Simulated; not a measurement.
**SmClO: density, localisation and related maps**

```
Sm Cl O
1.0
     3.98200    0.00000    0.00000
     0.00000    3.98200    0.00000
     0.00000    0.00000    6.72100
Sm Cl O
2 2 2
Direct
  0.50000 0.00000 0.83000
  0.00000 0.50000 0.17000
  0.50000 0.00000 0.37000
  0.00000 0.50000 0.63000
  0.50000 0.50000 0.00000
  0.00000 0.00000 0.00000
```

Space group P4/nmm; computed pressure about 7 GPa in this cell; the SCF solution may not be the lowest one; no Hubbard U on the f states and no spin–orbit coupling; the program warned that a lower state may break the symmetry and an open shell was started evenly filled; spin-polarised.

Theory: Kohn-Sham DFT of a periodic cell, BLYP, built-in PAW.

The density is the valence pseudo-density of a PAW calculation; it isn't the true density close to the nuclei.

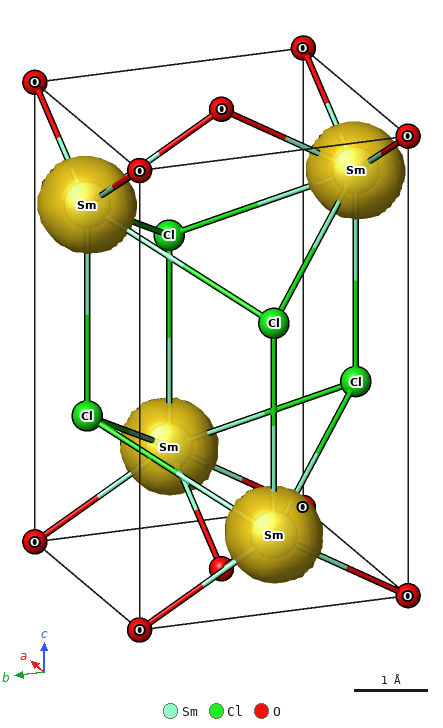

Figure 1. Isosurface of the magnetisation density (up minus down) at +1 e/Å³ (yellow), seen at an oblique angle. Sticks mark near contacts.

Question: Where is the spin, and how is it ordered?

Answer: The spin density sits on Sm: +4.9 μB (×2) in one cell of 6 atoms, with smaller moments on other sites: O (up to −0.12 μB): parallel moments (a ferromagnetic arrangement) in this solution. The cell of the calculation (6 atoms) carries 10.0 μB of net spin moment.

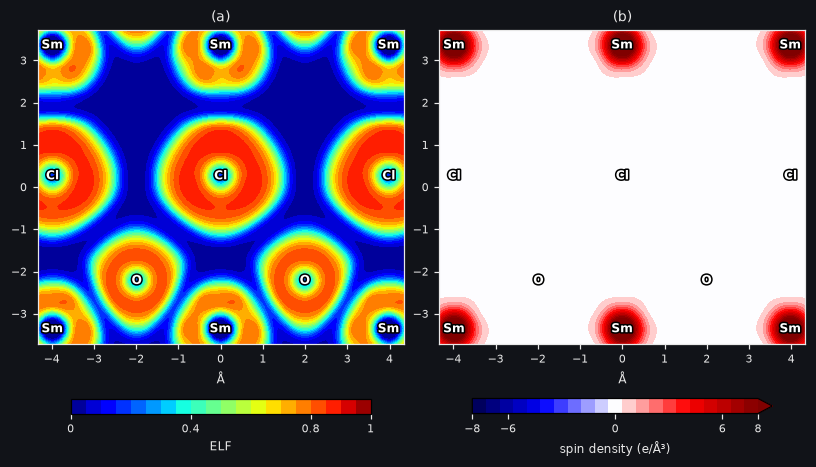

Figure 2. (a) electron localisation function; (b) magnetisation density (up minus down) on the (010) plane of the conventional cell.

Question: Interpret the plot.

Answer:
- Atoms in the plane: Sm, Cl and O.
- Sm–O (2.30 Å): the ELF peaks at about 0.85 in the valence shell of O, 0.6 Å from its nucleus, and drops to about 0.20 between the two atoms; no localised pair shows between them.
- Sm–Cl (3.09 Å): the ELF is about 0.10 at the midpoint (no localised pair shows between them).
- The features right at Sm lie inside the PAW spheres, where the map follows smoothed inner orbitals and isn't to be read closely.

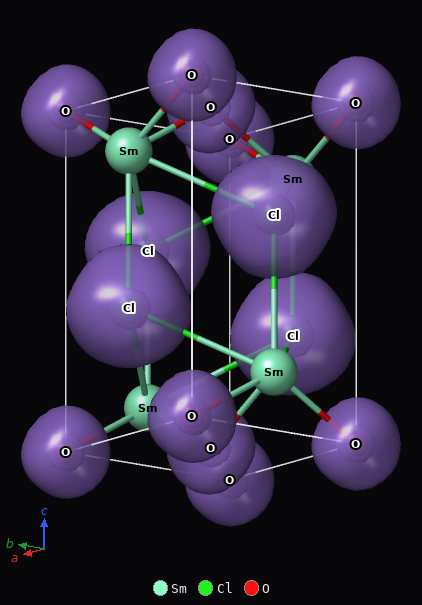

Figure 3. Isosurface of the ELF at 0.7 (purple), seen at an oblique angle. Core shells and regions of very low density are left out. Sticks mark near contacts.

Question: What do the ELF domains correspond to?

Answer: The surface consists of two regions wrapped around Cl (the valence shell of each) and two regions wrapped around O (the valence shell of each), counted in one cell of 6 atoms. Any copies at cell faces, edges or corners count once.

Run time: the BLYP band structure behind this (6 atoms in its input) took 72 s of wall time on 2 threads of Intel Xeon 6975P-C (Granite Rapids), with a peak memory of 0.83 GiB. Command: `dft run input.yaml --threads 2 --pin off --max-ram 5632MiB --backend cpu --events-out ev --progress --plain --runs-dir out`. The host was shared, and the program was a development build.
